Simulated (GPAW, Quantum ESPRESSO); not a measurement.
# The L₃ edge of Rh beside the emission into the same level

Rhodium (Rh) in the cubic space group Fm3̄m; a = 3.796 Å. The absorbing Rh atom has 12 Rh at 2.68 Å as nearest neighbours. The Rh L₃ edge was computed with PBE in GPAW, from dipole transitions into the empty bands. The core level stays filled, so the final states are those of the ground state. Each line is drawn as a Gaussian of 2.13 eV full width that widens to 3.5 eV at 25 eV.

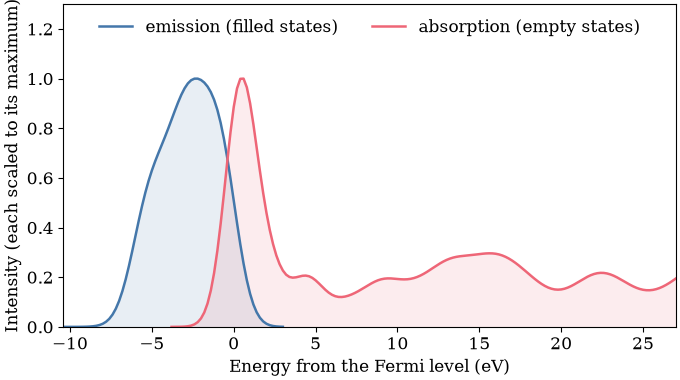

The emission is strongest 2.3 eV below the Fermi level, the absorption 0.5 eV above it. There is no gap on the mesh used, so the filled and empty parts meet. Both parts show d and s states of the Rh atom: emission the filled ones, absorption the empty ones. Small even ripples can come from the mesh. Only the L₃ part is shown: the L₂ edge isn't added. The missing core hole would change the absorption, in the first few eV most of all.

Wall times of the underlying runs (PBE, Rh, 1 atom), all on 4 MPI ranks of Arm Neoverse V2, shared host:

| program | run | k-mesh | cutoff | spectrum's k-mesh | empty bands | wall time |
| --- | --- | --- | --- | --- | --- | --- |
| Quantum ESPRESSO's pw.x | SCF | 12×12×12 | 55 Ry | – | – | 2.7 s |
| GPAW | core-level spectrum | 15×15×15 | 500 eV | 9×9×9 | 17 | – |

[This study's Quantum ESPRESSO runs used version 7.5.]
